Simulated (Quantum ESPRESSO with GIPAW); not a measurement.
# 19F and 43Ca NMR of CaF2 (Fluorite), calculated

Wanted: NMR shieldings for each site of CaF2 (Fluorite).

**The experiment.** The 19F shift is -108 ppm against CFCl3, in “NMR parameters in alkali, alkaline earth and rare earth fluorides from first principle calculations” (2011; arXiv:1105.1645).

Calculated with Quantum ESPRESSO with GIPAW 8.0dev (patched build); DFT, PBEsol, plane-wave PAW (pslibrary 1.0.0 recipes), scalar-relativistic, GIPAW; a patched development version of the program.

## 1. Set-up

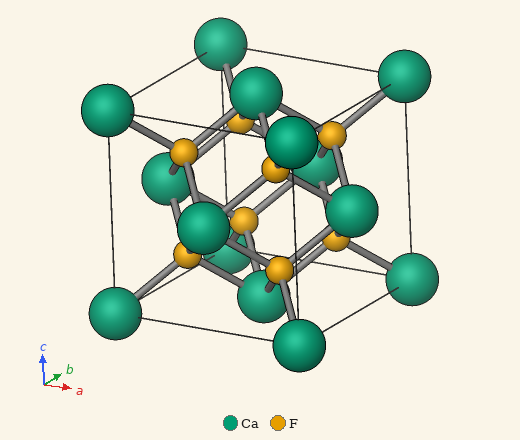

Start, viewed slightly off an axis; calcium teal, fluorine orange. This picture shows the conventional cell, with its axes. Some periodic images of atoms are drawn too.

The cell is an entry of the Crystallography Open Database.

## 2. Self-consistent run

First the ground state. The response equations take the occupied wavefunctions as exact, so conv_thr is set much tighter than for an energy. No empty states are asked for: the response is solved without them. The mesh has a spacing of 0.34 Å⁻¹ at most. The PAW files were made with ld1.x from the pslibrary 1.0.0 recipes, with GIPAW reconstruction switched on (the recipe of F slightly mended, as the packaged one fails to give a sound file).

File scf.in:

```
&control
  calculation = 'scf'
  prefix = 'x'
  outdir = './tmp/'
  pseudo_dir = './'
/
&system
  ibrav = 0
  nat = 3
  ntyp = 2
  ecutwfc = 55
  ecutrho = 330
  nbnd = 12
/
&electrons
  conv_thr = 1.0d-10
  mixing_beta = 0.7
  electron_maxstep = 100
/
ATOMIC_SPECIES
  Ca 40.078 Ca.pbesol-spn-kjpaw_psl.1.0.0-gipaw.UPF
  F 18.998 F.pbesol-n-kjpaw_psl.1.0.0-gipaw.UPF
CELL_PARAMETERS angstrom
  0.00000000 2.73100000 2.73100000
  2.73100000 0.00000000 2.73100000
  2.73100000 2.73100000 0.00000000
ATOMIC_POSITIONS crystal
  Ca 0.00000000 0.00000000 0.00000000
  F 0.75000000 0.75000000 0.75000000
  F 0.25000000 0.25000000 0.25000000
K_POINTS automatic
  6 6 6 0 0 0
```

Command:

```bash
$ mpirun -np 4 pw.x -nk 4 -in scf.in > scf.out
```

The log of the run:

```text
using ibrav=0 with symmetry is DISCOURAGED, use correct ibrav instead

     bravais-lattice index     =            0
     lattice parameter (alat)  =       7.2985  a.u.
     unit-cell volume          =     274.9107 (a.u.)^3
     number of atoms/cell      =            3
     number of atomic types    =            2
     number of electrons       =        24.00
     number of Kohn-Sham states=           12
     kinetic-energy cutoff     =      55.0000  Ry
     charge density cutoff     =     330.0000  Ry
     scf convergence threshold =      1.0E-10
     mixing beta               =       0.7000
     number of iterations used =            8  plain     mixing
     Exchange-correlation= SLA-PW-PSX-PSC
                           (   1   4  10   8   0   0   0)
[...]
Ca               10.00    40.07800     Ca( 1.00)
     F                 7.00    18.99800     F ( 1.00)

     48 Sym. Ops., with inversion, found
[...]
number of k points=    16
[...]
Dense  grid:    27725 G-vectors     FFT dimensions: (  45,  45,  45)

     Smooth grid:    15089 G-vectors     FFT dimensions: (  36,  36,  36)

     Check: negative core charge=   -0.000003

     Initial potential from superposition of free atoms

     starting charge      23.9954, renormalised to      24.0000
     Starting wfcs are   16 randomized atomic wfcs

     Self-consistent Calculation

     iteration #  1     ecut=    55.00 Ry     beta= 0.70
     Davidson diagonalization with overlap
     ethr =  1.00E-02,  avg # of iterations =  1.4

     total energy              =    -249.59666194 Ry
     estimated scf accuracy    <       0.41397738 Ry

     iteration #  2     ecut=    55.00 Ry     beta= 0.70
     Davidson diagonalization with overlap
     ethr =  1.72E-03,  avg # of iterations =  5.6

     total energy              =    -249.78024322 Ry
     estimated scf accuracy    <       0.49524675 Ry

     iteration #  3     ecut=    55.00 Ry     beta= 0.70
     Davidson diagonalization with overlap
     ethr =  1.72E-03,  avg # of iterations =  2.1

     total energy              =    -249.83572432 Ry
     estimated scf accuracy    <       0.02949689 Ry

[...]
total energy              =    -249.87448274 Ry
[...]
iteration # 15     ecut=    55.00 Ry     beta= 0.70
     Davidson diagonalization with overlap
     ethr =  6.04E-12,  avg # of iterations =  2.2

     total energy              =    -249.87448274 Ry
     estimated scf accuracy    <          2.5E-10 Ry

     iteration # 16     ecut=    55.00 Ry     beta= 0.70
     Davidson diagonalization with overlap
     ethr =  1.04E-12,  avg # of iterations =  6.2

     End of self-consistent calculation
     [one-electron energies left out]

!    total energy              =    -249.87448274 Ry
     total all-electron energy =     -1758.037161 Ry
     estimated scf accuracy    <          7.2E-11 Ry

     The total energy is the sum of the following terms:
     one-electron contribution =     -64.89701282 Ry
     hartree contribution      =      45.98399246 Ry
     xc contribution           =     -31.08645475 Ry
     ewald contribution        =    -120.05197736 Ry
     one-center paw contrib.   =     -79.82303028 Ry

     convergence has been achieved in  16 iterations
[...]
JOB DONE.
```

Run time: 7.9 s. Hardware: 4 MPI ranks of Arm Neoverse V1, shared host; peak memory 0.4 GiB; 31 s of CPU time.

It converged in 16 cycles to an estimated accuracy of 7e-11 Ry, on 16 irreducible k-points.

## 3. Shieldings

The job finds the current that a weak uniform field induces (applied as a long wave, q_gipaw) and the field that this current makes at each nucleus. On atoms with p or d valence electrons much of the paramagnetic part arises close to the nucleus, where the PAW partial waves rebuild the true states. pawproj makes the reconstruction use the PAW data sets' own projectors.

File nmr.in:

```
&inputgipaw
  job = 'nmr'
  prefix = 'x'
  tmp_dir = './tmp/'
  restart_mode = 'from_scratch'
  verbosity = 'low'
  q_gipaw = 0.01
  spline_ps = .true.
  conv_threshold = 1.0d-11
  use_nmr_macroscopic_shape = .false.
  pawproj(1) = .true.
  pawproj(2) = .true.
/
```

Command:

```bash
$ mpirun -np 4 gipaw.x -in nmr.in > nmr.out
```

The log of the run:

```text
[banner, memory and clock lines left out]
[a note of our patched build left out]

     Parallelizing q-star over 1 images

     IMPORTANT: XC functional enforced from input :
     Exchange-correlation= PBESOL
                           (   1   4  10   8   0   0   0)
     Any further DFT definition will be discarded
     Please, verify this is what you really want

     Check: negative core charge=   -0.000003
[...]
projs nearly linearly dependent: l=0  n1,n2= 1, 2  s=  0.99168239
[...]
alpha_pv=     71.6510 eV

     spline_ps is .false., expect some extrapolation errors

     q-space interpolation up to    66.00 Rydberg

     GIPAW job: nmr
     NMR macroscopic correction: no
[...]
Computing the magnetic susceptibility     isolve=0    ethr=  0.1000E-10
     Starting from scratch
     k-point #    1 of    16      pool #  1    cpu time:       0.6
[...]
End of magnetic susceptibility calculation

     f-sum rule (1st term):
           -21.7865          0.0000          0.0000
             0.0000        -21.7865          0.0000
             0.0000          0.0000        -21.7865

     f-sum rule (2nd term):
            -1.0103         -0.0000         -0.0000
            -0.0000         -1.0103         -0.0000
            -0.0000         -0.0000         -1.0103

     f-sum rule (should be   -22.7924):
           -22.7968          0.0000          0.0000
             0.0000        -22.7968          0.0000
             0.0000          0.0000        -22.7968

[... susceptibilities left out ...]
     Contributions to the NMR chemical shifts: -------------------------------

     Macroscopic shape contribution in ppm:                    0.00
             0.0000          0.0000          0.0000
             0.0000          0.0000          0.0000
             0.0000          0.0000          0.0000

     Core contribution in ppm:

     Atom  1  Ca  pos: (  0.000000  0.000000  0.000000)  core sigma:        1264.01
     Atom  2  F   pos: (  1.060660  1.060660  1.060660)  core sigma:         305.83
     Atom  3  F   pos: (  0.353553  0.353553  0.353553)  core sigma:         305.83

     Bare contribution in ppm:

     Atom  1  Ca  pos: (  0.000000  0.000000  0.000000)  bare sigma:         106.78
[...]
Atom  2  F   pos: (  1.060660  1.060660  1.060660)  bare sigma:          72.53
[...]
Atom  3  F   pos: (  0.353553  0.353553  0.353553)  bare sigma:          72.53
[...]
Diamagnetic contribution in ppm:

     Atom  1  Ca  pos: (  0.000000  0.000000  0.000000)  dia sigma:          -3.48
[...]
Atom  2  F   pos: (  1.060660  1.060660  1.060660)  dia sigma:          43.19
[...]
Atom  3  F   pos: (  0.353553  0.353553  0.353553)  dia sigma:          43.19
[...]
Paramagnetic contribution in ppm:

     Atom  1  Ca  pos: (  0.000000  0.000000  0.000000)  para sigma:        -501.75
[...]
Atom  2  F   pos: (  1.060660  1.060660  1.060660)  para sigma:          95.88
[...]
Atom  3  F   pos: (  0.353553  0.353553  0.353553)  para sigma:          95.88
[...]
Paramagnetic US occ-occ contribution in ppm:

     Atom  1  Ca  pos: (  0.000000  0.000000  0.000000)  para_oo sigma:          -2.93
[...]
Atom  2  F   pos: (  1.060660  1.060660  1.060660)  para_oo sigma:           0.90
[...]
Atom  3  F   pos: (  0.353553  0.353553  0.353553)  para_oo sigma:           0.90
[...]
Paramagnetic US L_R Q_R contribution in ppm:

     Atom  1  Ca  pos: (  0.000000  0.000000  0.000000)  para_lq sigma:         263.51
[...]
Atom  2  F   pos: (  1.060660  1.060660  1.060660)  para_lq sigma:        -314.79
[...]
Atom  3  F   pos: (  0.353553  0.353553  0.353553)  para_lq sigma:        -314.79
[...]
Total NMR chemical shifts in ppm: ---------------------------------------
     (adopting the Simpson convention for anisotropy and asymmetry)-----------

     Atom  1  Ca  pos: (  0.000000  0.000000  0.000000)  Total sigma:        1126.15
          1126.1530         -0.0000         -0.0000
            -0.0000       1126.1530         -0.0000
            -0.0000         -0.0000       1126.1530

     Ca      1    anisotropy:     -0.00    eta:    0.0000
[...]
Atom  2  F   pos: (  1.060660  1.060660  1.060660)  Total sigma:         203.54
           203.5397         -0.0000          0.0000
            -0.0000        203.5397          0.0000
             0.0000         -0.0000        203.5397

     F       2    anisotropy:      0.00    eta:    0.0000
[...]
Atom  3  F   pos: (  0.353553  0.353553  0.353553)  Total sigma:         203.54
[... its tensor is left out ...]
```

The job ended after 55 s (4 MPI ranks; peak memory 0.27 GiB; 3.6 min of CPU time).

The f-sum rule is met to 0.0044 of 22.8 (0.02 %). Converged shieldings require that this miss be small, but a small miss does not prove them.

From the symmetric part of each tensor, with principal values σ11 ≤ σ22 ≤ σ33: σ_iso is their mean, the span is σ33 − σ11 and the skew 3(σ_iso − σ22)/span. (gipaw.x prints an anisotropy in another convention.)

| site | atom no. | atoms in cell | σ_iso (ppm) | span (ppm) | skew |
| --- | --- | --- | --- | --- | --- |
| Ca | 1 | 1 | 1126 | 0 | - |
| F | 2 | 2 | 203.5 | 0.0 | - |

The macroscopic shape term is switched off. For a spherical sample the valence susceptibility of this run would add about 8 ppm to every site, a rough estimate, since the susceptibility converges slowly and lacks part of the PAW terms. Differences within the crystal don't depend on it, but shieldings of different compounds can't be compared to better than a few ppm without it.

Ca and F sit on cubic site symmetry, where the tensor must be isotropic.

How the isotropic values are made up (ppm). The core part is that of the free atom's core; bare is the current of the smooth valence states; the last two are what the PAW spheres add to the diamagnetic and the paramagnetic current:

| site | core | bare | reconstruction, dia | reconstruction, para |
| --- | --- | --- | --- | --- |
| Ca | 1264.0 | 106.8 | -3.5 | -241.2 |
| F | 305.8 | 72.5 | 43.2 | -218.0 |

## 4. From shieldings to shifts

Covalently bonded atoms count as neighbours within 1.18 times the sum of their radii. Otherwise a cation's neighbours lie within 1.2 times its shortest bond (1.3 for large cations, each anion's radius taken off where they differ), and an anion's are the cations that count it.

| site | atom no. | atoms in cell | surroundings | bonds (Å) | σ_iso (ppm) |
| --- | --- | --- | --- | --- | --- |
| Ca | 1 | 1 | CaF8 | 2.365 | 1126 |
| F | 2 | 2 | bound to Ca4 | 2.365 | 203.5 |

## 5. Against experiment

Without a fitted line the measured shift still tests the calculation: for an exact theory σ + δ is one number for all compounds of a nucleus, up to the shape term, which is left out of σ and differs by some ppm between compounds.

| nucleus, site | σ_iso (ppm) | measured δ (ppm) | σ + δ (ppm) | σ + δ of other compounds, same level |
| --- | --- | --- | --- | --- |
| 19F, F | 203.5 | -108 | 95.5 | ScF3 48.2 |

## 6. Results

| Quantity | Value |
| --- | --- |
| 19F shielding without shape term | 203.5 ppm |
| 43Ca shielding without shape term | 1126 ppm |

19F has one site (bound to Ca4), with isotropic shielding 203.5 ppm (shape term left out). A shift needs a reference, δ = σ_ref − σ, fixed on measured compounds; for 19F of this kind at this level too few were at hand, or they scattered too widely about a line, so none is given. For 19F, σ + δ is 95.5 ppm here and 48.2 ppm in ScF3: with that reference and slope one the shift would be off by -47.4 ppm. No sound run at another cutoff or mesh is at hand, so convergence rests on the f-sum rule and on experience with these files. Semilocal functionals place the empty 3d states of Ca too low, which is known to deshield neighbouring F too much. This build of gipaw.x prints that it is not audited and that its numbers are no references by themselves. It also reports spline_ps as false although the input sets it; why was not traced.

[Banner, clock, file and message-heading lines were taken out of the pw.x and gipaw.x logs.]

[Logs are printed without paths, hosts, clocks, repeated set-up lines and the standing remarks that a program may print on its own settings, such as how far it seeks lower states.]

[Hosts, paths, dates, database ids (printed as entryN), source tags and the programs' standing remarks are cut or masked in the printed files.]

[Where no reference line passes its bar on scatter, no shift is given, so a measured shift of this compound may stand uncompared.]
